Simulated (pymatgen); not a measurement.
# Diffraction lines of CoSbS

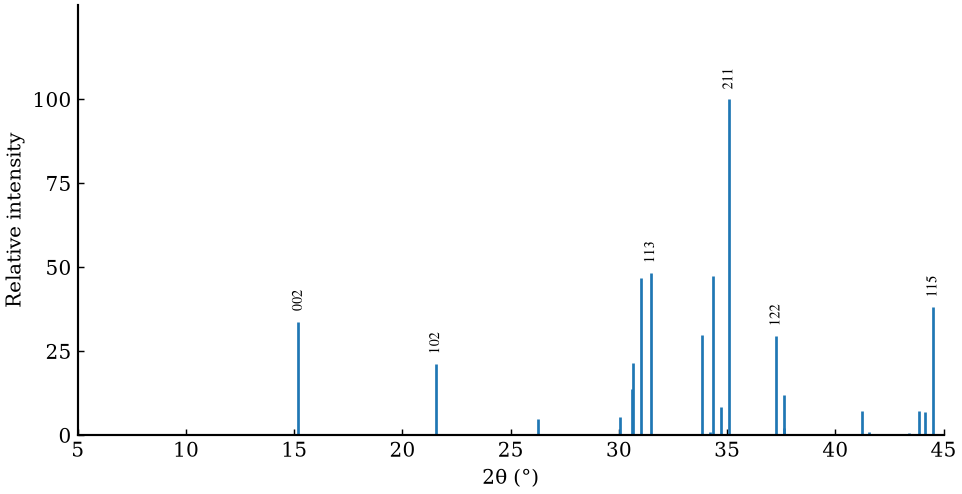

Paracostibite (CoSbS), orthorhombic, space group Pbca (No. 61), with a = 5.842 Å, b = 5.951 Å and c = 11.666 Å. This is a computed pattern, not a measured one: kinematic X-ray intensities for Cu Kα radiation (1.5418 Å) from 5° to 45°, with B factors of 1.0 to 1.2 Å² and neutral spherical atoms. Lines under 0.5 % of the strongest are left out.

The strongest line is (211) at 2θ = 35.08°, which by Bragg's law belongs to a spacing of 2.558 Å. The next strongest, (113) at 31.46°, reaches 48 % of it. The first line, (002) at 15.19°, comes from the widest-spaced planes that reflect noticeably, 5.833 Å apart. (200) and (004) lie only 0.05° apart near 30.6°, so a laboratory diffractometer would show them as one peak.

The nine strongest lines:

```
2θ (°)  d (Å)  hkl  planes  relative intensity
 15.19  5.833  002       2                  34
 30.65  2.917  004       2                  22
 31.02  2.883  021       4                  47
 31.46  2.844  113       8                  48
 33.82  2.651  022       4                  30
 34.37  2.609  104       4                  47
 35.08  2.558  211       8                 100
 37.25  2.414  122       8                  30
 44.50  2.036  115       8                  38
```

The run (pymatgen, X-ray powder pattern, CoSbS) took 2.4 s on 1 thread of AMD EPYC 7R43 (Zen 3), shared host.
